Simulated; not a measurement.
**Single-point calculation of C₂H₅NOSi (charge +3)**

System: C₂H₅NOSi, charge +3, multiplicity 2.
Method: UKS HSE06/def2-mTZVPP.

Some settings of this run were made unusual or wrong on purpose. The geometry comes from this level: PBE0-D4/def2-TZVP. Figures and captions count atoms from 1; the log counts them from 0 in places.

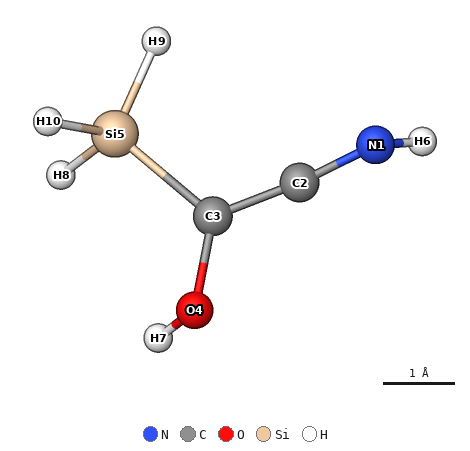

**Figure 1.** The structure (ball-and-stick view, seen on its broad side; atoms are numbered from 1 in the order of the input).

The input:
```yaml
crystal:
  periodic: [false, false, false]
  atoms:
    - {symbol: N, position_ang: [-1.193140, 2.072852, 0.803338]}
    - {symbol: C, position_ang: [-0.519359, 1.259128, 0.194455]}
    - {symbol: C, position_ang: [0.309622, 0.364726, -0.300143]}
    - {symbol: O, position_ang: [1.251980, 0.746813, -1.247838]}
    - {symbol: Si, position_ang: [0.292836, -1.359644, 0.395372]}
    - {symbol: H, position_ang: [-2.133644, 2.232288, 0.444477]}
    - {symbol: H, position_ang: [1.216713, 0.120114, -1.976484]}
    - {symbol: H, position_ang: [0.180453, -2.328151, -0.732767]}
    - {symbol: H, position_ang: [-0.875698, -1.498751, 1.298804]}
    - {symbol: H, position_ang: [1.553235, -1.660477, 1.123787]}
basis:
  gaussian: {orbitals: def2-mTZVPP, nuclear_model: gaussian}
total_charge: 3
magnetization: {spin_polarized: true, initial_magnetization: 1}
hamiltonian: {xc: {name: HSE06}}
output: {forces: true}
```

Run as:
```bash
dft run in.yaml --threads 4 --pin off --events-out ev --progress --plain --max-ram 10444MiB
```

Output:
```
Functional definition: HSE06
  name "HSE06"
  cite "Heyd, Scuseria & Ernzerhof, J. Chem. Phys. 118, 8207 (2003) doi:10.1063/1.1564060"
  cite "Krukau, Vydrov, Izmaylov & Scuseria, J. Chem. Phys. 125, 224106 (2006) doi:10.1063/1.2404663"
  cite "Heyd & Scuseria, J. Chem. Phys. 120, 7274 (2004) doi:10.1063/1.1668634"
  cite "Ernzerhof & Perdew, J. Chem. Phys. 109, 3313 (1998) doi:10.1063/1.476928"
  cite "Perdew, Burke & Ernzerhof, Phys. Rev. Lett. 77, 3865 (1996) doi:10.1103/PhysRevLett.77.3865"
  parent pbe
  parameter a = 0.25
  parameter omega = 0.11/bohr
  # The whole range is PBE's own exchange, as in plane waves. The composition of these papers is wPBEh.
  exchange = pbe_x - a*pbe_x_sr(omega) + a*exact_x_sr(omega)
  correlation = pbe_c
1221 factors; their error is unknown
107 factors; integrals over basis functions are off by at most 4.5e-7 eV
mean field evaluation 1: about -13426.2759 eV, gradient 1.1e2 eV
mean field evaluation 2: about -12240.6937 eV, gradient 3.4e2 eV
mean field evaluation 4: about -13463.6750 eV, gradient 8.0e1 eV
mean field evaluation 8: about -13512.2783 eV, gradient 7.9e0 eV
mean field evaluation 16: about -13512.9957 eV, gradient 5.2e-1 eV
mean field evaluation 32: about -13513.0813 eV, gradient 5.8e-4 eV
mean field evaluation 64: about -13512.8785 eV, gradient 1.7e0 eV
mean field -13513.08127954 eV, -496.5965775275 hartree, gradient 1.9e-5 eV, S^2 1.046439; 8 other end points of the search recorded, 0 dependent functions left out
the calculation of the forces begins
reference -13513.08131373 eV, -496.5965787840 hartree; 22, 21 occupied and 116, 117 virtual orbitals, 1221 factors
Total energy: -13513.08131373 eV, -496.5965787840 hartree
Atom 0 at    -1.193140     2.072852     0.803338 Å, force     3.131444    -5.108737    -4.249217 eV/Å
Atom 1 at    -0.519359     1.259128     0.194455 Å, force    -4.192284     8.209406     5.543551 eV/Å
Atom 2 at     0.309622     0.364726    -0.300143 Å, force     5.520810    -1.360756    -4.903893 eV/Å
Atom 3 at     1.251980     0.746813    -1.247838 Å, force    -3.762239     0.757098     3.656771 eV/Å
Atom 4 at     0.292836    -1.359644     0.395372 Å, force    -2.408396    -1.862614    -0.676628 eV/Å
Atom 5 at    -2.133644     2.232288     0.444477 Å, force    -2.046645     1.809747     0.802506 eV/Å
Atom 6 at     1.216713     0.120114    -1.976484 Å, force     1.150100    -1.510266    -1.673805 eV/Å
Atom 7 at     0.180453    -2.328151    -0.732767 Å, force     0.842737    -0.498391    -0.937403 eV/Å
Atom 8 at    -0.875698    -1.498751     1.298804 Å, force    -0.241441     0.419234     1.233237 eV/Å
Atom 9 at     1.553235    -1.660477     1.123787 Å, force     2.005915    -0.854723     1.204879 eV/Å
Dipole moment:    -0.300174    -0.619030     0.025909 e Å
```

What the run reported:

| quantity | value |
| --- | --- |
| outcome | converged |
| total energy | −13513.0813 eV |
| ⟨S²⟩ | 1.046 |
| SCF solution under orbital rotations | stable |
| largest force (length of the vector) | 10.756 eV/Å |
| hardware | 4 threads of Intel Xeon, 15 GiB of memory available, shared host |
| wall time | 12 s (CPU time 43 s) |
| peak memory | 0.62 GiB |

Diagnosis:

A setting was made wrong on purpose: charge. The program still converged, but the numbers can't be taken as results for the intended system. ⟨S²⟩ is 1.05 against 0.75 for a pure state: the solution is spin-contaminated.
